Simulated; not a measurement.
# Br_O in Al₂O₃: formation energy and charge states

Br on an O site (Br_O) in Al₂O₃ (R3̄c), in a supercell of 80 atoms. The energies are PBE results of an electronic-structure code. Formation energies are given with chemical potentials of the pure elements. For O that is the O-rich limit. Other conditions shift all charge states alike, by an amount that depends on the compounds of Br too. The solid line is the lowest formation energy, dotted lines continue each charge state, and the slope is the charge.

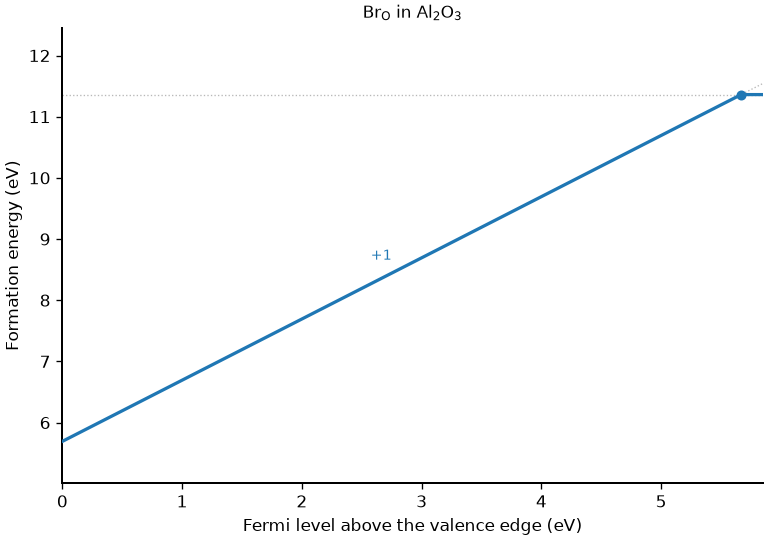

As the Fermi level rises through the gap, the lowest state goes +1 → 0. The transition level is ε(+1/0) = 5.67 eV above the valence edge. ε(+1/0) lies so close to a band edge that a cell of 80 atoms can't tell it from a shallow level.

| charge state | formation energy at the valence edge (eV) | at the conduction edge (eV) |
| --- | --- | --- |
| +1 | 5.69 | 11.54 |
| 0 | 11.36 | 11.36 |

Charge states from +1 to 0 were run. The corrections for finite cell size reach 0.46 eV. PBE gives a gap of 5.85 eV, probably less than the measured one, and it can misplace deep levels by an eV or more. The chemical potential of Br is that of the pure element; where a compound with the host's elements holds it more firmly, the true limit is lower, which raises all these energies alike and leaves the levels alone.

Values given without a source come from calculations.

Measured cost of this study's runs, whether or not they are used above, all on 4 threads of Arm Neoverse V1, shared host:

| run | level | formula | atoms | charge | k-mesh | cutoff | wall time |
| --- | --- | --- | --- | --- | --- | --- | --- |
| relaxation of atoms | PBE, spin-polarised | Al32BrO47 | 80 | 0 | 1×1×1 | 420 eV | 49 s |
| relaxation of atoms | PBE | Al32BrO47 | 80 | +1 | 1×1×1 | 420 eV | 28 s |
| relaxation of atoms | PBE | Al2O3 | 10 | 0 | 2×2×2 | 420 eV | 1.2 s |
| SCF and fields at the nuclei, from a saved state | PBE, spin-polarised | Al32BrO47 | 80 | 0 | 1×1×1 | 420 eV | 16 s |
| SCF, from a saved state | PBE | Al32BrO47 | 80 | +1 | 1×1×1 | 420 eV | 4.8 s |
| SCF, from a saved state | PBE, spin-polarised | Al32BrO47 | 80 | 0 | 1×1×1 | 420 eV | 14 s |
| SCF and bands | PBE | Al2O3 | 10 | 0 | 2×2×2 | 420 eV | 2.6 s |
| place-levels (post-processing) | PBE | Al32BrO47 | 80 | 0 | – | – | 0.21 s |

Each time is that of one step. Some steps read the files of earlier runs, which need not all be listed here.
